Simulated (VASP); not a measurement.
# A VASP study of Cu2O (Cuprite) (PBE): structure first, properties next, part 3 of 7

Aim: relax Cu2O (Cuprite) with PBE, compute its properties on that cell and hold them against experiment. The start is a cell from a database of measured crystal structures.

VASP 6.6.1, plane waves and PAW; the level of theory is named at each step.

So far. Step 3 (Second relaxation): It ends with forces that vanish by symmetry and a pressure of -0.04 GPa. The volume moved by under 0.01 %: the run met its threshold at the first step. Step 4 (Single point with fields (PBE)): In this run the pressure is -0.04 GPa, small enough to go on. The relaxed cell has a = 4.308 Å (conventional setting).

**5. Band structure (PBE)**

Level of this step: PBE; plane waves and PAW (Cu, O) (VASP).

Levels along the symmetry lines show where the bands peak and cross; KPOINTS_OPT computes them in the converged potential.

Contents of INCAR:

```
SYSTEM = Cu2O
PREC = Accurate
ENCUT = 520
EDIFF = 1E-06
NELM = 100
ISMEAR = 0
SIGMA = 0.05
LREAL = .FALSE.
ALGO = Normal
GGA = PE
NBANDS = 44
LASPH = .TRUE.
LORBIT = 11
LWAVE = .FALSE.
LCHARG = .FALSE.
KPAR = 4
```

Contents of POSCAR:

```
Cu2O
1.0
    4.3078385414      0.0000000000      0.0000000000
    0.0000000000      4.3078385414      0.0000000000
    0.0000000000      0.0000000000      4.3078385414
Cu O
4 2
Direct
    0.2500000000      0.2500000000      0.2500000000
    0.2500000000      0.7500000000      0.7500000000
    0.7500000000      0.7500000000      0.2500000000
    0.7500000000      0.2500000000      0.7500000000
    0.0000000000      0.0000000000      0.0000000000
    0.5000000000      0.5000000000      0.5000000000
```

Contents of KPOINTS:

```
Automatic mesh
0
Gamma
5 5 5
0 0 0
```

Contents of KPOINTS_OPT:

```
Line mode
16
Line-mode
Reciprocal
  0.00000000   0.00000000   0.00000000 GAMMA
  0.00000000   0.50000000   0.00000000 X

  0.00000000   0.50000000   0.00000000 X
  0.50000000   0.50000000   0.00000000 M

  0.50000000   0.50000000   0.00000000 M
  0.00000000   0.00000000   0.00000000 GAMMA

  0.00000000   0.00000000   0.00000000 GAMMA
  0.50000000   0.50000000   0.50000000 R

  0.50000000   0.50000000   0.50000000 R
  0.00000000   0.50000000   0.00000000 X

  0.50000000   0.50000000   0.00000000 M
  0.50000000   0.50000000   0.50000000 R
```

PAW data sets: Cu and O (PBE family, release 64).

On the command line:

```sh
mpirun -np 4 vasp_std
```

The log of the run:

```text
[... set-up lines as in an earlier step ...]
 entering main loop
       N       E                     dE             d eps       ncg     rms          rms(c)
DAV:   1     0.550343456256E+03    0.55034E+03   -0.23590E+04   888   0.195E+03
DAV:   2     0.655912081914E+02   -0.48475E+03   -0.44690E+03   880   0.406E+02
DAV:   3    -0.277368942782E+02   -0.93328E+02   -0.87032E+02   924   0.187E+02
DAV:   4    -0.332546270233E+02   -0.55177E+01   -0.54322E+01  1176   0.550E+01
DAV:   5    -0.333356320723E+02   -0.81005E-01   -0.80943E-01  1124   0.685E+00    0.183E+01
DAV:   6    -0.306388369464E+02    0.26968E+01   -0.37719E+01  1160   0.111E+02    0.126E+01
DAV:   7    -0.272806225037E+02    0.33582E+01   -0.11464E+01  1196   0.743E+01    0.284E+00
DAV:   8    -0.273122993603E+02   -0.31677E-01   -0.87666E-01  1088   0.488E+00    0.156E+00
DAV:   9    -0.272902927570E+02    0.22007E-01   -0.51575E-02  1072   0.263E+00    0.478E-01
DAV:  10    -0.272868500937E+02    0.34427E-02   -0.15836E-02  1212   0.160E+00    0.183E-01
DAV:  11    -0.272867499016E+02    0.10019E-03   -0.19987E-03  1308   0.476E-01    0.689E-02
DAV:  12    -0.272866892847E+02    0.60617E-04   -0.35247E-04  1144   0.180E-01    0.126E-02
DAV:  13    -0.272866902871E+02   -0.10024E-05   -0.36661E-05  1136   0.701E-02    0.397E-03
DAV:  14    -0.272866904658E+02   -0.17865E-06   -0.48186E-06   956   0.293E-02
   1 F= -.27286690E+02 E0= -.27286690E+02  d E =-.571075E-12
 Start KPOINTS_OPT (optional k-point list driver)
k-point batch [1-10\96]
       N       E                     dE             ncg
DAV:   1     0.587547461147E+04    0.27552E+04      888
DAV:   2     0.117444546543E+04   -0.47010E+04      880
DAV:   3     0.285757808197E+03   -0.88869E+03      980
DAV:   4     0.227867791589E+03   -0.57890E+02     1160
DAV:   5     0.227030045086E+03   -0.83775E+00     1072
DAV:   6     0.227009646171E+03   -0.20399E-01     1140
DAV:   7     0.227009108434E+03   -0.53774E-03     1100
DAV:   8     0.227009081665E+03   -0.26769E-04     1024
DAV:   9     0.227009080282E+03   -0.13834E-05      764
DAV:  10     0.227009080098E+03   -0.18391E-06      624
[...]
k-point batch [91-96\96]
       N       E                     dE             ncg
DAV:   1     0.111866408495E+05   -0.85604E+04      536
DAV:   2     0.838906538399E+04   -0.27976E+04      528
DAV:   3     0.787496165209E+04   -0.51410E+03      560
DAV:   4     0.784756209379E+04   -0.27400E+02      712
DAV:   5     0.784721189980E+04   -0.35019E+00      656
DAV:   6     0.784720395928E+04   -0.79405E-02      652
DAV:   7     0.784720363050E+04   -0.32878E-03      656
DAV:   8     0.784720361540E+04   -0.15102E-04      568
DAV:   9     0.784720361456E+04   -0.83784E-06      472
```

Run time: 22 s. Hardware: 4 MPI ranks of Intel Xeon 6975P-C (Granite Rapids), shared host; peak memory 0.8 GiB; 83 s of CPU time.

Parts of OUTCAR (step 5):

```text
   k-points           NKPTS =     10   k-points in BZ     NKDIM =     10   number of bands    NBANDS=     44

   NELECT =      56.0000    total number of electrons

 E-fermi :   4.6334

 k-point     1 :       0.0000    0.0000    0.0000
  band No.  band energies     occupation
    ...
     24       2.9069      2.00000
     25       2.9069      2.00000
     26       4.4045      2.00000
     27       4.4045      2.00000
     28       4.4045      2.00000
     29       4.8706      0.00000
     30       5.7692      0.00000
     31       5.7692      0.00000
     32      12.1529      0.00000
     33      12.1529      0.00000
    ...

  Total        0.0690933      0.0690933      0.0690933     -0.0000000     -0.0000000      0.0000000
  in kB        1.3847411      1.3847411      1.3847411     -0.0000000     -0.0000000      0.0000000
  external PRESSURE =       1.3847411 kB  Pullay stress =       0.0000000 kB

 POSITION                                       TOTAL-FORCE (eV/Angst)
 -----------------------------------------------------------------------------------
      1.07696      1.07696      1.07696         0.000000      0.000000     -0.000000
      1.07696      3.23088      3.23088         0.000000      0.000000      0.000000
      3.23088      3.23088      1.07696         0.000000      0.000000      0.000000
      3.23088      1.07696      3.23088        -0.000000      0.000000     -0.000000
      0.00000      0.00000      0.00000        -0.000000     -0.000000     -0.000000
      2.15392      2.15392      2.15392        -0.000000     -0.000000     -0.000000
 -----------------------------------------------------------------------------------
    total drift:                               -0.000000      0.000000      0.000000

  FREE ENERGIE OF THE ION-ELECTRON SYSTEM (eV)
  ---------------------------------------------------
  free  energy   TOTEN  =       -27.2866904658 eV

  energy  without entropy=      -27.2866904658  energy(sigma->0) =      -27.28669047

[... 8 parts as in an earlier step ...]

[... 8 further parts left out ...]
```

This step gave:

* SCF cycles: 14
* bands: 44
* Fermi energy: 4.633 eV
* pressure: 0.1385 GPa
* least gap on mesh and path: 0.4657 eV
* least direct gap on mesh and path: 0.4661 eV

Electronic bands along the path, in eV, zero at the valence-band top; v1 is the highest filled band, c1 the lowest empty one:

| point | v4 | v3 | v2 | v1 | c1 | c2 | c3 | c4 |
| --- | --- | --- | --- | --- | --- | --- | --- | --- |
| Γ | -1.50 | 0.00 | 0.00 | 0.00 | 0.47 | 1.36 | 1.36 | 7.75 |
| X | -1.14 | -1.14 | -0.37 | -0.37 | 2.19 | 2.19 | 4.25 | 4.25 |
| M | -1.15 | -1.15 | -0.62 | -0.62 | 1.91 | 1.91 | 3.79 | 3.79 |
| Γ | -1.50 | 0.00 | 0.00 | 0.00 | 0.47 | 1.36 | 1.36 | 7.75 |
| R | -0.96 | -0.54 | -0.54 | -0.54 | 2.51 | 2.51 | 2.51 | 4.78 |
| X | -1.14 | -1.14 | -0.37 | -0.37 | 2.19 | 2.19 | 4.25 | 4.25 |
| jump to M | -1.15 | -1.15 | -0.62 | -0.62 | 1.91 | 1.91 | 3.79 | 3.79 |
| R | -0.96 | -0.54 | -0.54 | -0.54 | 2.51 | 2.51 | 2.51 | 4.78 |

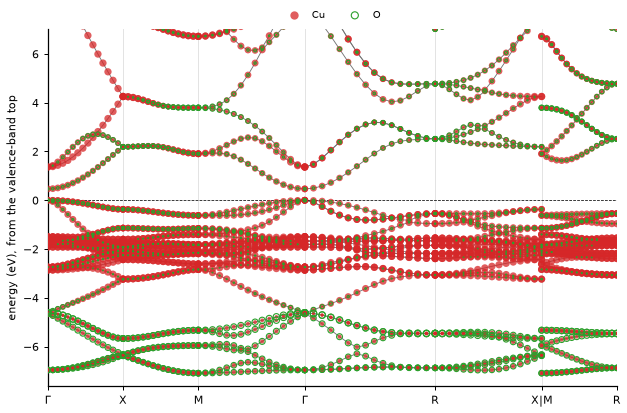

Electronic bands along the path; dots are coloured as in the legend, and their area grows with the weight.

The path finds the gap of the mesh within 0.02 eV, so the mesh comes close to both band edges.

**6. Density of states (PBE)**

Here the states are counted by energy and projected on the atoms. The mesh is finer than in the run before.

Edit INCAR of step 5 so:

```diff
@@ -5,3 +5,3 @@
 NELM = 100
-ISMEAR = 0
+ISMEAR = -5
 SIGMA = 0.05
@@ -16 +16,2 @@
 KPAR = 4
+NEDOS = 2001
```

POSCAR is that of step 5.

Contents of KPOINTS:

```
Automatic mesh
0
Gamma
8 8 8
0 0 0
```

On the command line:

```sh
mpirun -np 4 vasp_std
```

The log of the run:

```text
[... set-up lines as in an earlier step ...]
 entering main loop
       N       E                     dE             d eps       ncg     rms          rms(c)
DAV:   1     0.560745723023E+03    0.56075E+03   -0.23738E+04  3108   0.198E+03
DAV:   2     0.666992103468E+02   -0.49405E+03   -0.45405E+03  3096   0.411E+02
DAV:   3    -0.274359099923E+02   -0.94135E+02   -0.87460E+02  3260   0.189E+02
DAV:   4    -0.332719775930E+02   -0.58361E+01   -0.57525E+01  4220   0.564E+01
DAV:   5    -0.333407315426E+02   -0.68754E-01   -0.68704E-01  3900   0.688E+00    0.183E+01
DAV:   6    -0.306562888009E+02    0.26844E+01   -0.38161E+01  4052   0.111E+02    0.127E+01
DAV:   7    -0.272806721644E+02    0.33756E+01   -0.11500E+01  4160   0.747E+01    0.285E+00
DAV:   8    -0.273147803107E+02   -0.34108E-01   -0.90825E-01  3676   0.499E+00    0.156E+00
DAV:   9    -0.272929834943E+02    0.21797E-01   -0.53833E-02  3800   0.268E+00    0.495E-01
DAV:  10    -0.272892902062E+02    0.36933E-02   -0.16829E-02  4200   0.167E+00    0.189E-01
DAV:  11    -0.272891639791E+02    0.12623E-03   -0.20860E-03  4588   0.484E-01    0.680E-02
DAV:  12    -0.272891069013E+02    0.57078E-04   -0.35227E-04  4068   0.180E-01    0.131E-02
DAV:  13    -0.272891081569E+02   -0.12556E-05   -0.39600E-05  4184   0.782E-02    0.437E-03
DAV:  14    -0.272891082917E+02   -0.13483E-06   -0.54639E-06  3552   0.315E-02
   1 F= -.27289108E+02 E0= -.27289108E+02  d E =0.000000E+00
```

Wall time 19 s (4 MPI ranks); peak memory 0.89 GiB; 62 s of CPU time.

Parts of OUTCAR (step 6):

```text
   k-points           NKPTS =     35   k-points in BZ     NKDIM =     35   number of bands    NBANDS=     44

   NELECT =      56.0000    total number of electrons

 E-fermi :   4.4141

 k-point     1 :       0.0000    0.0000    0.0000
  band No.  band energies     occupation
    ...
     24       2.9056      2.00000
     25       2.9056      2.00000
     26       4.4025      2.00000
     27       4.4025      2.00000
     28       4.4025      2.00000
     29       4.8687      0.00000
     30       5.7691      0.00000
     31       5.7691      0.00000
     32      12.1519      0.00000
     33      12.1519      0.00000
    ...

  Total        0.0484179      0.0484179      0.0484179      0.0000000      0.0000000     -0.0000000
  in kB        0.9703716      0.9703716      0.9703716      0.0000000      0.0000000     -0.0000000
  external PRESSURE =       0.9703716 kB  Pullay stress =       0.0000000 kB

 POSITION                                       TOTAL-FORCE (eV/Angst)
 -----------------------------------------------------------------------------------
      1.07696      1.07696      1.07696        -0.000000      0.000000     -0.000000
      1.07696      3.23088      3.23088         0.000000     -0.000000      0.000000
      3.23088      3.23088      1.07696         0.000000      0.000000     -0.000000
      3.23088      1.07696      3.23088        -0.000000     -0.000000     -0.000000
      0.00000      0.00000      0.00000         0.000000     -0.000000     -0.000000
      2.15392      2.15392      2.15392         0.000000     -0.000000     -0.000000
 -----------------------------------------------------------------------------------
    total drift:                               -0.000000      0.000000      0.000000

  FREE ENERGIE OF THE ION-ELECTRON SYSTEM (eV)
  ---------------------------------------------------
  free  energy   TOTEN  =       -27.2891082917 eV

  energy  without entropy=      -27.2891082917  energy(sigma->0) =      -27.28910829

[... 7 parts as in an earlier step ...]

[... 9 further parts left out ...]
```

Numbers from this step:

```
irreducible k-points : 35
Fermi energy         : 4.414 eV
pressure             : 0.09704 GPa
```

The density of states has structure finer than the step of the table below, so its rows give means over 1 eV, whole bins alone (the curve runs from -12.0 to 7.33 eV). Peaks (eV: height): total -2.7: 13.5, -2.2: 35.7, -1.7: 38.9, -0.6: 14.0; Cu d -2.7: 11.4, -2.2: 32.7, -1.7: 37.3, -0.6: 10.2; O p -6.9: 5.74, -6.3: 2.38, -5.5: 6.88, -1.2: 1.44; Cu s -6.9: 1.46, -2.9: 0.386, -0.6: 1.21, 6.7: 0.417; Cu p -5.5: 1.48, -1.2: 0.303, 2.7: 0.569, 3.2: 0.579.

States under -12.0 eV and over 7.3 eV are left out. Table of density of states by energy, zero at the valence-band top; means over each step; values in states/eV/cell:

```csv
energy (eV),total,Cu d,O p,Cu s,Cu p
-8,0,0,0,0,0
-7,4.58,0.981,2.02,0.483,0.0897
-6,3.95,0.714,1.91,0.172,0.275
-5,3.41,0.472,1.80,0.0161,0.363
-4,0.652,0.319,0.0428,0.0753,0.0125
-3,5.79,4.46,0.0521,0.229,0.0720
-2,24.1,22.4,0.218,0.0782,0.118
-1,7.45,5.94,0.653,0.298,0.117
0,1.88,1.35,0.221,0.157,0.0120
1,0.403,0.209,0.0411,0.0329,0.00740
2,2.29,0.649,0.289,0.188,0.237
3,2.73,0.525,0.488,0.0671,0.464
4,1.62,0.281,0.259,0.0969,0.255
5,1.54,0.239,0.171,0.226,0.198
6,1.79,0.195,0.113,0.327,0.263
```

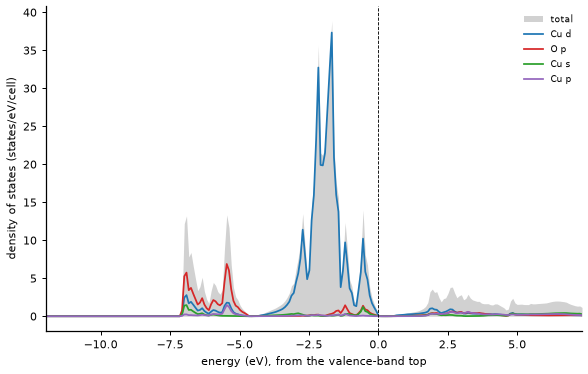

Density of states against energy.

The gap on this mesh is 0.47 eV. In the top eV of the valence band the largest shares in the PAW spheres are Cu d 73 %, O p 10 % and Cu s 8 %. The rest lies in smaller channels or between the spheres.

(Continued in part 4 of 7.)

[Lines on the potential files, build, host, timing and source positions are cut from VASP's logs without a mark.]

[Logs are printed without paths, hosts, clocks, repeated set-up lines and the standing remarks that a program may print on its own settings, such as how far it seeks lower states.]

[Hosts, paths, dates, database ids (printed as entryN), source tags and the programs' standing remarks are cut or masked in the printed files.]

[A measured line is paired with the nearest computed mode of its activity, which favours agreement.]

[In band tables of VASP the shares of atoms and orbitals are scaled to a sum of 1 inside the atoms' spheres.]
